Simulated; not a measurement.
# Rb2HgN: what a guessed cell relaxes into, part 3 of 3

The task: take a trial cell of Rb2HgN to zero force and stress.

DFT PBE, scalar-relativistic, plane waves, PAW. The steps go on from the part before.

**4. Full relaxation**

The end of the coarse run is made exact in the group found at a tolerance of 0.06 Å and reduced to its primitive cell.

The input, input.yaml:

```yaml
crystal:
  lattice:
    - [2.2257512562, 1.2850380869, 8.6769205508]
    - [-2.2257512562, 1.2850380869, 8.6769205508]
    - [0.0, -2.5700761738, 8.6769205508]
  atoms:
    - { symbol: Rb, position: [0.7186500836, 0.7186500836, 0.7186500836] }
    - { symbol: Rb, position: [0.2813499164, 0.2813499164, 0.2813499164] }
    - { symbol: Hg, position: [0.5, 0.5, 0.5] }
    - { symbol: "N", position: [0.0, 0.0, 0.0] }
basis:
  ecutwfc: 420
kpoints:
  mp_grid: { grid: [12, 12, 12] }
hamiltonian:
  xc: pbe
scf:
  occupations: { method: gaussian, width: 0.1 }
output:
  forces: true
  stress: true
  eigenvalues: true
  write_density: true
  write_potential: true
  elf: true
  volumetric_format: npy
relax:
  adjacent_minimum: "off"
  f_tol: 0.01
  max_steps: 80
  cell: { stress_tol: 0.05 }
```

The run is started by

```console
dft run input.yaml --threads 1 --pin off --max-ram 2560MiB --backend cpu --events-out ev --progress --plain --runs-dir out
```

The log of the run:

```text
Warning: RAYON_NUM_THREADS=1 ignored (pool sized by the plan → 1); use --threads N
basis.fft_grid_basis auto: the FFT boxes are laid along the combinations [[1, -1, 0], [0, 1, 0], [0, -1, 1]] of the cell's own vectors, 4.452, 9.050 and 4.452 Å long. The dense box has 30×64×30 points. Along the cell's own vectors, as sized, it would have 64×64×64, 4.55 times as many. Of the 12 symmetry operations that the crystal satisfies within crystal.symmetry.tolerance (time reversal apart; of a slab, those that keep its plane) the dense box along the cell's own vectors carries 12, and the one as laid loses 8 of those. basis.fft_grid_basis: typed keeps the cell's own vectors: state it where this run's energies or levels are differenced outside the engine with another run's, or held beside a run that keeps those vectors. Those combinations have planes normal to reciprocal vector 3, as the cell's own vectors have. Each planar average written beside output.write_density, output.write_potential has a row for each plane of the box: 30. The volumetric files lie along those combinations, not along the cell's own vectors: a cube or XSF file states them, and fields.json those of NumPy files.
Engine: dft, aarch64-unknown-linux-gnu
Pseudopotentials: kind: paw
Pseudopotential: Rb, paw, valence charge 9, recommended cutoff 420 eV (normal), Rb.paw
Pseudopotential: Hg, paw, valence charge 20, recommended cutoff 420 eV (normal), Hg.paw
Pseudopotential: N, paw, valence charge 5, recommended cutoff 420 eV (normal), N.paw
Functional definition: PBE
  parameter kappa = 0.804
  parameter beta = 0.06672455060314922
  exchange = pbe_x(kappa = kappa, mu = beta*pi^2/3)
  correlation = pbe_c(beta = beta)
Crystal: 4 atoms, lattice volume = 148.905 Å³
Basis set: ecut = 420 eV, 2921 PW (Γ), FFT grids on a1−a2, a2, −a2+a3, exchange–correlation on 60×128×60 points (8 copies of the dense FFT grid, shifted against one another)
Bands: 26, of which v1, the nominal top of the filled ones, is band 22 counted from 1 (21 counted from 0)
Symmetry: 12 space group operations
Space group: R-3m (ITA 166), of the structure as read, at distance tolerance 5.3e-5 Å
k-points: 189 of 1728
Non-local potential: Rb, projectors of the file, l = 0: 3, l = 1: 2, l = 2: 2
Non-local potential: Hg, projectors of the file, l = 0: 3, l = 1: 2, l = 2: 2, l = 3: 1
Non-local potential: N, projectors of the file, l = 0: 2, l = 1: 2, l = 2: 1
PAW form: soft (Blöchl's): semilocal exchange-correlation on the pseudo side does not see the compensation charge
PAW one-centre angular grid: Rb, 110 points (default); XC on 64 Gauss nodes
PAW one-centre angular grid: Hg, 590 points (default); XC on 64 Gauss nodes
PAW one-centre angular grid: N, 110 points (default); XC on 64 Gauss nodes
Initial density: superposition of atomic densities (neutral atoms: chi_scale 0, normalization atom), corrected by the library's trained network
Initial wavefunctions: pseudopotential atomic-orbital guess
Functional: x = pbe(κ = 0.804, μ = 0.2195149727645171), c = pbe(β = 0.06672455060314922)
SCF iter   1: F=—  HF=-20729.710799 eV  |F-HF|=—  |Δ(HF+E_count)|=         —  Δρ=7.61e-3  dr2=2.83e-1  ethr=1.77e-3  ⟨swp⟩=6.6  Hψ=22150  notcnv=0
preconditioner: auto → LDOS  [metal: Δε(μ)=0.000 eV  Ē_g=9.804 eV  σ=0.100 eV  W_gap=0.00  n_scr=30 (ndim 8)  ℏωp=16.9 eV  f_vac=0.096  D(μ)=11.88/eV (n_scr^D=148)  β→1.0]
SCF iter   2: F=—  HF=-20729.727322 eV  |F-HF|=—  |Δ(HF+E_count)|=   1.65e-2  Δρ=9.26e-3  dr2=6.97e-1  ethr=6.59e-4  ⟨swp⟩=3.0  Hψ=7739  notcnv=0  recentre
SCF iter   3: F=—  HF=-20729.690972 eV  |F-HF|=—  |Δ(HF+E_count)|=   3.63e-2  Δρ=4.43e-3  dr2=8.64e-2  ethr=6.59e-4  ⟨swp⟩=2.9  Hψ=6024  notcnv=0
SCF iter   4: F=—  HF=-20729.684518 eV  |F-HF|=—  |Δ(HF+E_count)|=   6.45e-3  Δρ=1.62e-3  dr2=7.20e-3  ethr=2.01e-4  ⟨swp⟩=1.0  Hψ=6378  notcnv=0
SCF iter   5: F=—  HF=-20729.684232 eV  |F-HF|=—  |Δ(HF+E_count)|=   2.86e-4  Δρ=8.68e-4  dr2=2.00e-3  ethr=1.67e-5  ⟨swp⟩=1.0  Hψ=4938  notcnv=0
SCF iter   6: F=—  HF=-20729.684613 eV  |F-HF|=—  |Δ(HF+E_count)|=   3.80e-4  Δρ=1.13e-3  dr2=3.92e-3  ethr=4.65e-6  ⟨swp⟩=2.0  Hψ=7367  notcnv=0
SCF iter   7: F=—  HF=-20729.684274 eV  |F-HF|=—  |Δ(HF+E_count)|=   3.38e-4  Δρ=4.14e-4  dr2=3.72e-4  ethr=4.65e-6  ⟨swp⟩=1.3  Hψ=4993  notcnv=0
SCF iter   8: F=—  HF=-20729.684263 eV  |F-HF|=—  |Δ(HF+E_count)|=   1.14e-5  Δρ=9.74e-5  dr2=1.63e-5  ethr=8.66e-7  ⟨swp⟩=1.2  Hψ=4949  notcnv=0
SCF iter   9: F=—  HF=-20729.684289 eV  |F-HF|=—  |Δ(HF+E_count)|=   2.63e-5  Δρ=4.82e-5  dr2=1.23e-5  ethr=3.80e-8  ⟨swp⟩=2.8  Hψ=8089  notcnv=0
SCF iter  10: F=—  HF=-20729.684290 eV  |F-HF|=—  |Δ(HF+E_count)|=   6.84e-7  Δρ=1.25e-5  dr2=5.69e-7  ethr=2.86e-8  ⟨swp⟩=1.6  Hψ=5035  notcnv=0
SCF iter  11: F=-20729.684290 eV  HF=-20729.684290 eV  |F-HF|=1.15e-8  |Δ(HF+E_count)|=   2.10e-7  Δρ=3.81e-6  dr2=4.46e-8  ethr=2.33e-10  ⟨swp⟩=7.7  Hψ=34324  notcnv=0
SCF 1 converged in 11 iterations: F = -20729.684290 eV  dr2 = 4.46e-8
relax step   1: F+E_penalty+E_count = -20729.68429022 eV  Δ(F+E_penalty+E_count) = +0.000e0 eV  max|allowed force component| = 5.553e-3 eV/Å  Δτ_max = 0.0000 Å  P = +0.132 GPa  Ω = 148.905 Å³  (11 SCF iters, dr2 threshold 1.00e-7 eV, accepted)
[... from here on, the SCF cycles and remarks between the steps are left out ...]
relax step   2: F+E_penalty+E_count = -20729.68547598 eV  Δ(F+E_penalty+E_count) = -1.186e-3 eV  max|allowed force component| = 2.456e-2 eV/Å  Δτ_max = 0.0046 Å  P = +0.072 GPa  Ω = 149.605 Å³  energy of the carried Pulay correction = -2.804e-4 eV  (8 SCF iters, dr2 threshold 2.76e-7 eV, accepted)
relax step   3: F+E_penalty+E_count = -20729.68851389 eV  Δ(F+E_penalty+E_count) = -3.038e-3 eV  max|allowed force component| = 6.021e-3 eV/Å  Δτ_max = 0.0304 Å  P = -0.053 GPa  Ω = 153.528 Å³  energy of the carried Pulay correction = -1.834e-3 eV  (10 SCF iters, dr2 threshold 1.50e-7 eV, accepted)
relax step   4: F+E_penalty+E_count = -20729.68875086 eV  Δ(F+E_penalty+E_count) = -2.370e-4 eV  max|allowed force component| = 3.336e-3 eV/Å  Δτ_max = 0.0024 Å  P = -0.042 GPa  Ω = 153.623 Å³  energy of the carried Pulay correction = -1.862e-3 eV  (8 SCF iters, dr2 threshold 1.72e-8 eV, accepted)
relax step   5: F+E_penalty+E_count = -20729.68911694 eV  Δ(F+E_penalty+E_count) = -3.661e-4 eV  max|allowed force component| = 1.226e-3 eV/Å  Δτ_max = 0.0009 Å  P = +0.001 GPa  Ω = 153.026 Å³  energy of the carried Pulay correction = -1.617e-3 eV  (9 SCF iters, dr2 threshold 7.65e-9 eV, accepted)
relax step   6: F+E_penalty+E_count = -20729.69159656 eV  Δ(F+E_penalty+E_count) = -2.480e-3 eV  max|allowed force component| = 1.458e-3 eV/Å  Δτ_max = 0.0000 Å  P = +0.021 GPa  Ω = 153.026 Å³  stress off target by 5.87e-2 GPa  SCF on the basis re-selected at this cell (its energy is not comparable with the rows above)  (10 SCF iters)
relax step   7: F+E_penalty+E_count = -20729.69157869 eV  Δ(F+E_penalty+E_count) = +1.787e-5 eV  max|allowed force component| = 1.733e-4 eV/Å  Δτ_max = 0.0027 Å  P = +0.007 GPa  Ω = 153.545 Å³  energy of the carried Pulay correction = -2.040e-4 eV  (9 SCF iters, dr2 threshold 8.61e-9 eV, accepted)
relax step   8: F+E_penalty+E_count = -20729.69149418 eV  Δ(F+E_penalty+E_count) = +8.451e-5 eV  max|allowed force component| = 2.155e-6 eV/Å  Δτ_max = 0.0018 Å  P = +0.000 GPa  Ω = 153.841 Å³  energy of the carried Pulay correction = -3.216e-4 eV  (10 SCF iters, accepted)
relax step   9: F+E_penalty+E_count = -20729.69183798 eV  Δ(F+E_penalty+E_count) = -3.438e-4 eV  max|allowed force component| = 4.138e-5 eV/Å  Δτ_max = 0.0000 Å  P = +0.001 GPa  Ω = 153.841 Å³  stress off target by 6.06e-3 GPa  SCF on the basis re-selected at this cell (its energy is not comparable with the rows above)  (8 SCF iters)
basis re-selected at this cell: Δ(F+E_penalty+E_count) = -3.438e-4 eV, ΔP = +0.001 GPa vs the last step (what re-selecting the basis moved, of the pressure what is left beyond the Pulay correction that the steps carried, after the strain that the cell walked since its last selection, with what the two solves' SCF thresholds leave and, on support functions, any second-order correction that the steps lacked; it is no measure of the basis error at this ecutwfc). This SCF's stress stands 6.06e-3 GPa from its target on what of the cell is left free (relax.cell.stress_tol is 5.00e-2 GPa) and its largest allowed force component is 4.14e-5 eV/Å (relax.f_tol is 1.00e-2 eV/Å): within both
SCF converged after 8 iterations
Free energy (F): -20729.691838 eV
Harris-Foulkes:  -20729.691838 eV  (|F-HF|=4.00e-11)
Internal energy: -20729.629046 eV  (E = F + TS)
E sigma→0 (E₀):  -20729.660442 eV
Entropy (-TS):   -0.062792 eV (-15.698 meV/atom)
Fermi energy:    4.609581 eV
--- Per-component energies (eV) ---
  E_band       = -757.077190
  E_kinetic    = 1115.034798
  E_local      = -5282.987324  (includes V_loc(G=0)·N_el)
  E_nonlocal   = 466.064230
  E_hartree    = 2045.764348
  E_xc         = -539.660559
  E_vxc        = -609.365743  (∫ρ·V_xc dr)
  E_paw        = -15308.320850  (= ΣΔE_a)
  E_vpaw       = -537.352972  (= ΣTr[D̂ρ^β])
  E_aug_tail   = 0.001014  (compensation charges beyond the density's cutoff)
  E_ewald      = -3225.524702
  E_smearing   = -0.062792  (= −TS)
  E_closure    = -0.000000  (closes the sum)
  Σ components = -20729.691838   (vs F -20729.691838, Δ=0.00e0)
--- Forces (eV/Å), atoms counted from 1 ---
  atom   1  Rb    -0.00000000    -0.00000000     0.00004138
  atom   2  Rb     0.00000000     0.00000000    -0.00004138
  atom   3  Hg     0.00000000     0.00000000     0.00000000
  atom   4  N      0.00000000     0.00000000    -0.00000000
  max |Σ_I F_I| component: 4.63e-18 eV/Å
--- Stress (GPa, compression-positive) ---
       -0.001067      -0.000000      -0.000000
       -0.000000      -0.001067      -0.000000
       -0.000000      -0.000000       0.006059
  P = ⅓ Tr σ = 0.0013 GPa (0.013 kbar)
--- Band table (eV; the first three rows and the last of 189) ---
  k-point 0: bands = ["-110.7967", "-59.2581", "-59.2412", "-59.2412", "-22.1100", "-22.0301", "-7.2715", "-6.1109", "-6.1109", "-6.0876", "-6.0040", "-6.0040", "-5.6307", "-2.7452", "-2.6897", "-2.6897", "-2.6506", "-2.6506", "-0.5799", "3.6693", "4.4558", "4.4558", "5.4885", "7.2849", "9.6176", "9.6445"]
[... 3 lines left out ...]
--- Relaxed structure (7 steps of the walk, 7 accepted, 2 SCFs on fresh bases) ---
  F+E_penalty+E_count = -20729.69183798 eV   max|allowed force component| = 4.138e-5 eV/Å   (the final SCF, on the basis selected at the relaxed cell)
  cell:  # Å, volume = 153.8413 Å³
    - [2.207373807197337, 1.2744278617875113, 9.114454502470686]
    - [-2.207373807197337, 1.2744278617875113, 9.114454502470686]
    - [-3.0021557304770216e-34, -2.548855723575025, 9.114454502470686]
  atoms:
    - { symbol: Rb, position: [0.7174278454593579, 0.7174278454593579, 0.7174278454593579] }
    - { symbol: Rb, position: [0.28257215454064183, 0.28257215454064183, 0.28257215454064183] }
    - { symbol: Hg, position: [0.49999999999999983, 0.49999999999999983, 0.49999999999999983] }
    - { symbol: N, position: [1.666032192162991e-20, 1.666032192162983e-20, 1.6660321921629968e-20] }
```

Run time: 8 min. Hardware: 1 thread of Arm Neoverse V1, shared host; peak memory 0.81 GiB.

Step by step:

| step | energy from step 1 (eV/cell) | largest force component (eV/Å) | pressure (GPa) | volume (Å³) |
| --- | --- | --- | --- | --- |
| 1 | 0.0000 | 0.0056 | 0.13 | 148.91 |
| 2 | -0.0012 | 0.0246 | 0.07 | 149.60 |
| 3 | -0.0042 | 0.0060 | -0.05 | 153.53 |
| 4 | -0.0045 | 0.0033 | -0.04 | 153.62 |
| 5 | -0.0048 | 0.0012 | 0.00 | 153.03 |
| 6 | -0.0073 | 0.0015 | 0.02 | 153.03 |
| 7 | -0.0073 | 0.0002 | 0.01 | 153.54 |
| 8 | -0.0072 | 0.0000 | 0.00 | 153.84 |
| 9 | -0.0075 | 0.0000 | 0.00 | 153.84 |

Step 1 is the start. Steps 6, 9 each repeat the geometry before them on a plane-wave basis chosen anew, so the energy can jump there without any move.

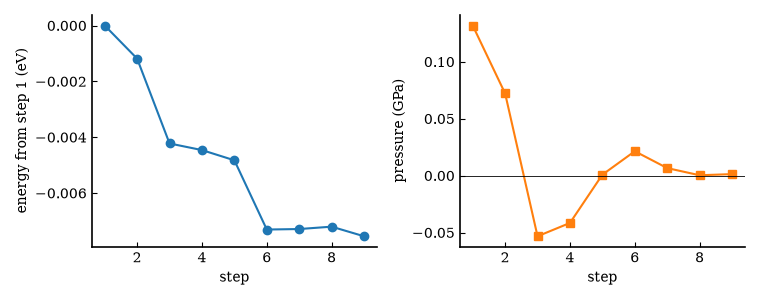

Energy and pressure along the relaxation.

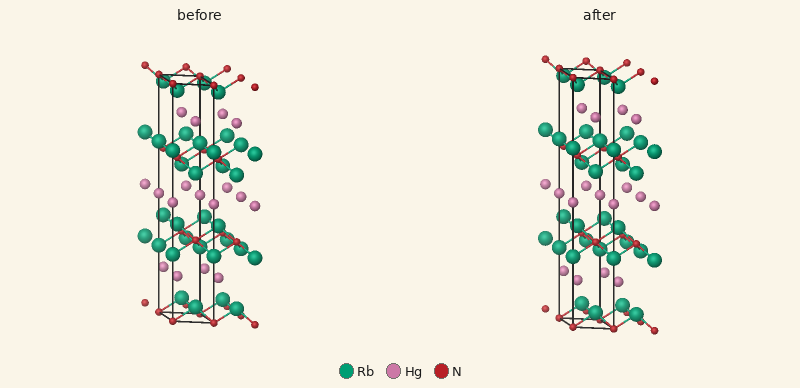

The structure before (left) and after (right) the relaxation, drawn at the same scale.

Lengths and angles in the start's conventional setting:

|  | before | after | change |
| --- | --- | --- | --- |
| a (Å) | 4.452 | 4.415 | -0.8 % |
| b (Å) | 4.452 | 4.415 | -0.8 % |
| c (Å) | 26.031 | 27.343 | +5.0 % |
| volume (Å³/atom) | 37.23 | 38.46 | +3.3 % |
| shortest distance (Å) | 2.905 | 2.902 | -0.1 % |
| space group (0.01 Å) | R-3m | R-3m | same |

The run keeps the 12 symmetry operations of the start, so it could not have lowered the symmetry.

The maps below are laid out on this run's own conventional cell (a, b, c = 4.415, 4.415, 27.343 Å).

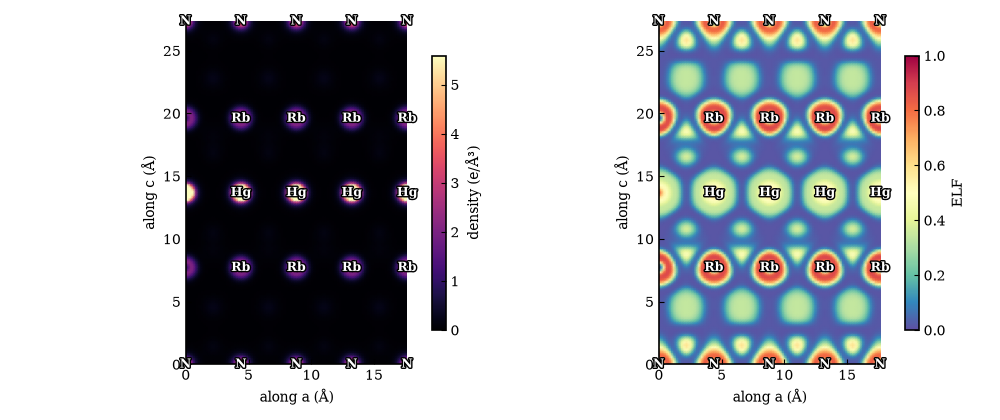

Density (left) and ELF (right) in a lattice plane of the grid's cell (edges 4.41 and 27.34 Å, at 0.000 of the third edge), which holds Rb and Hg and N. Only atoms in the plane are labelled; the density scale stops at 5.59 e/Å³. Both are smooth fields of the valence electrons: close to the nuclei they are not physical.

Outside the cores ELF peaks at 0.84 in the shell around N, 0.7 Å from N.

**5. Results**

What follows sums up all 3 parts. Changes of volume or cell count from the first structure of part 1.

```
                                                              quantity                                                                        value
                                symmetry at the end (tolerance 0.05 Å)                                                   space group R-3m (No. 166)
                                                     conventional cell  a = 4.415 Å, b = 4.415 Å, c = 27.343 Å, α = 90.00°, β = 90.00°, γ = 120.00°
                                                                volume                                                                38.46 Å³/atom
energy over the elements (uncorrected; H, N, O, F and Cl as molecules)                                                                +0.62 eV/atom
                                                       gap on the mesh                                                                 none (metal)
```

In words: The space group R-3m (No. 166) is kept, and the volume per atom grows by 23.6 % from the first guess. With a positive formation energy it can't be a ground state. No finished test with a distortion of lower symmetry is shown, so the end may be a saddle point. The runs treat Hg without spin-orbit coupling. The final runs have no spin polarisation, so no magnetic state was tried and one may lie lower.
